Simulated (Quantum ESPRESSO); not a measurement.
# Spectral function of bilayer MoS₂

Two sheets of MoS₂, cut from the crystal (space group P6₃/mmc), with relaxed atoms (a = 3.152 Å in the plane). On the left, the states along lines of the zone; on the right, cuts at fixed wave vector, each scaled to its own maximum. Calculated in Quantum ESPRESSO with the PBE functional (a plane-wave cutoff of 544 eV and 12 × 12 × 1 k-points). Zero is the highest filled state on the path.

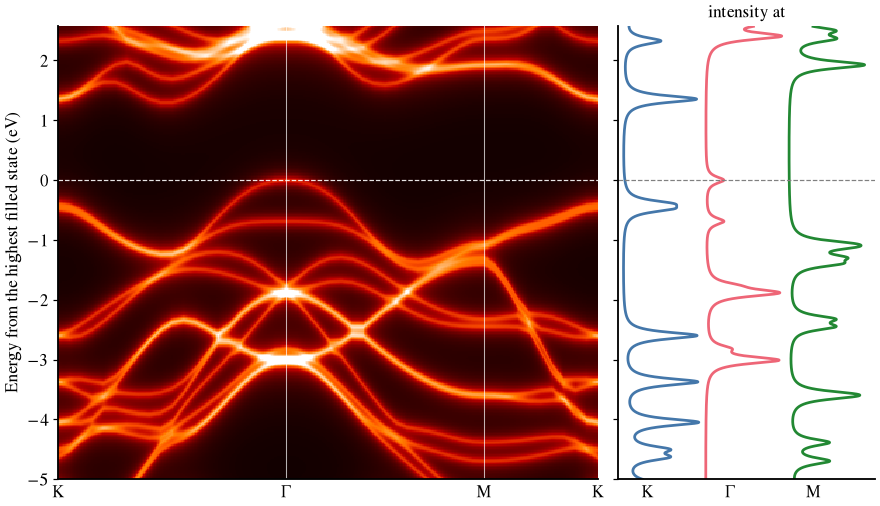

The highest filled state on the path lies at Γ, the lowest empty one between K and Γ, about 45 % of the way from K: an indirect gap of 1.30 eV, with 1.75 eV for the smallest vertical step, at K. Read downwards, the filled peaks at K begin at −0.42 and −0.45 eV.

For this picture levels are drawn 140 meV wide (full width at half height), and joined by number between the computed points, so a crossing can look like a narrow gap; bright means much weight. The map holds no matrix elements and no lifetime beyond the drawn width, so a measured spectrum would differ in brightness. Photoemission itself sees only the part below zero. Gaps from this functional are too small as a rule. Spin–orbit coupling is left out.

Wall times in the study that this comes from, which may hold more runs than are used here (Quantum ESPRESSO's pw.x, PBE, MoS2, 6 atoms, cutoff 544.2 eV), all on 4 MPI ranks of AMD EPYC 9R45 (Zen 5), shared host:

| run | k-mesh | wall time |
| --- | --- | --- |
| SCF | 12×12×1 | 18 s |
| bands at fixed density | – | 16 s |

Each time is that of one step. Some steps read the files of earlier runs, which need not all be listed here.

[This study's Quantum ESPRESSO runs used version 7.5.]
